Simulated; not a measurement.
**Run report: Ti, single-point calculation (part 1 of 4)**

Ti (slab, 16 atoms in the cell), computed with DFT PBE, scalar-relativistic, plane waves, PAW, spin-polarised.

The structure derives from an entry of the Crystallography Open Database. It belongs to a series of runs on one base structure; here: the slab alone at its places under the adsorbate. Figures and captions count atoms from 1; the log counts them from 0 in places.

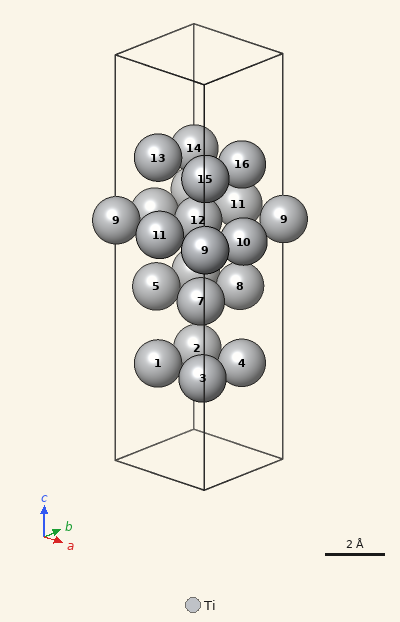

Fig. 1: The structure (spheres-only view of the cell of the calculation, with the vacuum cut short, seen slightly off an axis; atoms are numbered from 1 in the order of the input). An atom can appear more than once, as a periodic image.

**Input**
```yaml
crystal:
  lattice:
    - [5.74170706, 0.0, 0.0]
    - [-2.87085354, 4.97246418, 0.0]
    - [0.0, 0.0, 27.5321260444]
  atoms:
    - { symbol: Ti, position: [0.3333333337, 0.1666666669, 0.3268908469], spin: -0.61 }
    - { symbol: Ti, position: [0.3333333337, 0.6666666663, 0.3268908469], spin: -0.59 }
    - { symbol: Ti, position: [0.8333333342, 0.1666666675, 0.3268908469], spin: -0.59 }
    - { symbol: Ti, position: [0.8333333343, 0.6666666669, 0.3268908469], spin: -0.59 }
    - { symbol: Ti, position: [0.1666666669, 0.3333333332, 0.412029281] }
    - { symbol: Ti, position: [0.1666666669, 0.8333333326, 0.412029281] }
    - { symbol: Ti, position: [0.6666666674, 0.3333333337, 0.412029281] }
    - { symbol: Ti, position: [0.6666666675, 0.8333333332, 0.412029281] }
    - { symbol: Ti, position: [0.0073182181, 0.0036591091, 0.5032662534] }
    - { symbol: Ti, position: [0.0, 0.4999999995, 0.4943029723] }
    - { symbol: Ti, position: [0.4963408915, 0.0036591096, 0.5032662534] }
    - { symbol: Ti, position: [0.4963408915, 0.4926817819, 0.5032662534] }
    - { symbol: Ti, position: [0.3333333337, 0.1666666669, 0.588985608] }
    - { symbol: Ti, position: [0.309950971, 0.654975485, 0.5803761882] }
    - { symbol: Ti, position: [0.8450245156, 0.1900490301, 0.5803761882] }
    - { symbol: Ti, position: [0.8450245156, 0.6549754856, 0.5803761882] }
basis:
  ecutwfc: 420.0
  fft_grid_basis: typed
kpoints:
  mp_grid: { grid: [6, 6, 1] }
hamiltonian:
  xc: pbe
  pseudopotentials: { kind: paw }
scf:
  occupations: { method: gaussian, width: 0.1 }
output:
  forces: true
  eigenvalues: true
  populations: true
  write_density: true
  volumetric_format: npy
efield:
  axis: 3
  dipole_correction: true
  ramp_width: 0.04
magnetization:
  spin_polarized: true
```

Run as:
```bash
dft run input.yaml --threads 4 --pin off --max-ram 8847MiB --backend cpu --events-out ev --progress --plain --runs-dir out
```

**What the program printed**
```
Engine: dft, aarch64-unknown-linux-gnu
Pseudopotentials: kind: paw
Pseudopotential: Ti, paw, valence charge 12, recommended cutoff 420 eV (normal), Ti.paw
Functional definition: PBE
  parameter kappa = 0.804
  parameter beta = 0.06672455060314922
  exchange = pbe_x(kappa = kappa, mu = beta*pi^2/3)
  correlation = pbe_c(beta = beta)
Crystal: 16 atoms, lattice volume = 786.054 Å³
Basis set: ecut = 420 eV, 15429 PW (Γ), exchange–correlation on 80×80×384 points (8 copies of the dense FFT grid, shifted against one another)
Bands: 117, of which v1, the nominal top of the filled ones, is band 96 counted from 1 (95 counted from 0)
Symmetry: 6 space group operations
k-points: 7 of 36 (time reversal used)
Non-local potential: Ti, projectors of the file, l = 0: 3, l = 1: 2, l = 2: 3, l = 3: 1
PAW form: soft (Blöchl's): semilocal exchange-correlation on the pseudo side does not see the compensation charge
PAW one-centre angular grid: Ti, 590 points (default); XC on 64 Gauss nodes
Initial density: superposition of atomic densities (neutral atoms: chi_scale 0, normalization atom)
Starting moments: Σ|m| = 2.38 μB on 4 of 16 sites
Initial wavefunctions: pseudopotential atomic-orbital guess
Functional: x = pbe(κ = 0.804, μ = 0.2195149727645171), c = pbe(β = 0.06672455060314922)
```

Run time: the PBE single point behind this (16 atoms in its input) took 26 min of wall time on 4 threads of Arm Neoverse V1, with a peak memory of 3.8 GiB. The host was shared, and the program was a development build.
